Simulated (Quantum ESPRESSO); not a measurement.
# X-ray absorption near the B K edge of Be₂B

Be₂B (space group Fm3̄m, No. 225); a = 4.670 Å. Nearest to the absorbing atom are eight Be at 2.02 Å. The B K edge was computed with LDA in Quantum ESPRESSO's XSpectra, from dipole transitions into the empty bands. One of the 18 atoms of the repeated cell carries a core hole, and the excited electron sits in the lowest empty state. Each line is drawn as a Lorentzian of 0.4 eV half width that widens to 1.75 eV at 25 eV.

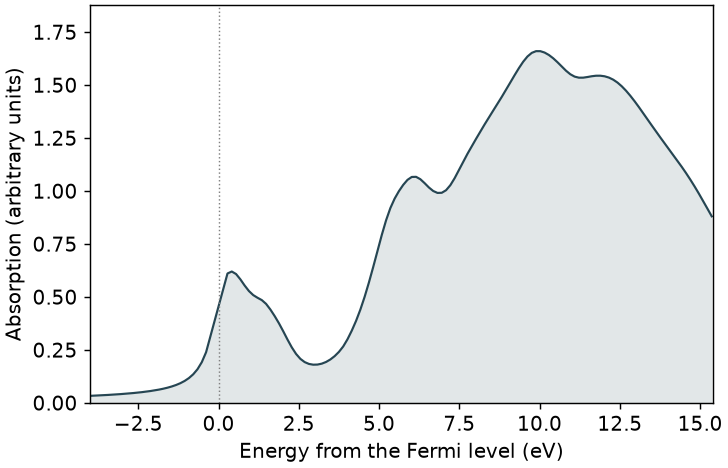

A K edge shows transitions from the 1s level into empty p states on the absorbing atom. The curve peaks 10.0 eV above the Fermi level; further maxima stand at 0.4 eV and 6.1 eV. It climbs through half its greatest height at 5.2 eV. The cell is small for a core hole: its images are 5.7 Å away.

Measured cost of the runs behind these results (LDA, Be2B, cutoff 57 Ry), all on 4 MPI ranks of Intel Xeon Platinum 8488C (Sapphire Rapids), shared host:

| program | run | atoms | k-mesh | core hole | wall time |
| --- | --- | --- | --- | --- | --- |
| Quantum ESPRESSO's pw.x | SCF | 3 | 10×10×10 | – | 3.2 s |
| Quantum ESPRESSO's pw.x | SCF | 18 | 5×5×5 | XCH | 69 s |
| Quantum ESPRESSO's xspectra.x | absorption spectrum | 18 | 6×6×6 | XCH | 6.1 min |

Each time is that of one step. Some steps read the files of earlier runs, which need not all be listed here.

[This study's Quantum ESPRESSO runs used version 7.5.]
